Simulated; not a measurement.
# Charge states of Sr_Si in Si₃N₄

Sr on a Si site (Sr_Si) in Si₃N₄ (P6₃/m), in a supercell of 126 atoms. The energies are PBEsol results of an electronic-structure code. Formation energies are given with chemical potentials of the pure elements. For Si that is the Si-rich limit. Other conditions shift all charge states alike, by an amount that depends on the compounds of Sr too. Each straight piece belongs to one charge state, whose charge is the slope; dots mark the transition levels.

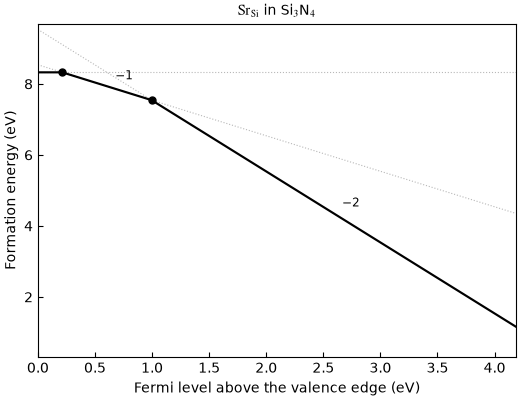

## Exercises

1. Which charge state is the lowest with the Fermi level 3.3 eV above the valence edge, and what does the defect cost there?
2. Where is the level ε(0/−1)?
3. Does it act as a donor or an acceptor when the Fermi level is in the middle of the gap?

## Answers

1. −2, at 2.93 eV.
2. 0.21 eV above the valence edge, which is 3.97 eV below the conduction edge.
3. As an acceptor: it is negatively charged.

Charge states from +1 to −2 were run. In charge state +1 carriers would sit in a band of the host, so it is left out. The corrections for finite cell size reach 0.54 eV. PBEsol gives a gap of 4.19 eV, probably less than the measured one, and it can misplace deep levels by an eV or more. The chemical potential of Sr is that of the pure element; where a compound with the host's elements holds it more firmly, the true limit is lower, which raises all these energies alike and leaves the levels alone.

Unless a measurement is named, the values are calculated.

Measured cost of this study's runs, whether or not they are used above, all on 4 threads of Arm Neoverse V1, shared host:

| run | level | formula | atoms | charge | k-mesh | cutoff | runs | wall time |
| --- | --- | --- | --- | --- | --- | --- | --- | --- |
| relaxation of atoms | PBEsol | SrSi53N72 | 126 | -2 | 1×1×1 | 420 eV | 1 | 8 min |
| relaxation of atoms | PBEsol, spin-polarised | SrSi53N72 | 126 | -1 | 1×1×1 | 420 eV | 1 | 17 min |
| relaxation of atoms | PBEsol | SrSi53N72 | 126 | 0 | 1×1×1 | 420 eV | 1 | 7.4 min |
| relaxation of atoms | PBEsol, spin-polarised | SrSi53N72 | 126 | 0 | 1×1×1 | 420 eV | 1 | 23 min |
| relaxation of atoms | PBEsol, spin-polarised | SrSi53N72 | 126 | +1 | 1×1×1 | 420 eV | 2 | 15 to 16 min each |
| relaxation of atoms | PBEsol | Si3N4 | 42 | 0 | 1×1×3 | 420 eV | 1 | 14 s |
| SCF and bands | PBEsol | Si3N4 | 14 | 0 | 4×4×9 | 420 eV | 2 | 13 to 14 s each |
| SCF, from a saved state | PBEsol | SrSi53N72 | 126 | -2 | 2×2×2 | 420 eV | 1 | 3.9 min |
| SCF, from a saved state | PBEsol | SrSi53N72 | 126 | 0 | 2×2×2 | 420 eV | 5 | 4.1 to 6.6 min each |
| SCF and fields at the nuclei, from a saved state | PBEsol, spin-polarised | SrSi53N72 | 126 | -1 | 2×2×2 | 420 eV | 1 | 9.9 min |
| SCF and fields at the nuclei, from a saved state | PBEsol, spin-polarised | SrSi53N72 | 126 | 0 | 2×2×2 | 420 eV | 1 | 11 min |
| SCF and fields at the nuclei, from a saved state | PBEsol, spin-polarised | SrSi53N72 | 126 | +1 | 2×2×2 | 420 eV | 2 | 11 min each |
| SCF | PBEsol | Si3N4 | 42 | 0 | 2×2×6 | 420 eV | 1 | 18 s |
| place-levels (post-processing) | PBEsol | SrSi53N72 | 126 | 0 | – | – | 1 | 1.1 s |

Each time is that of one step. Some steps read the files of earlier runs, which need not all be listed here.
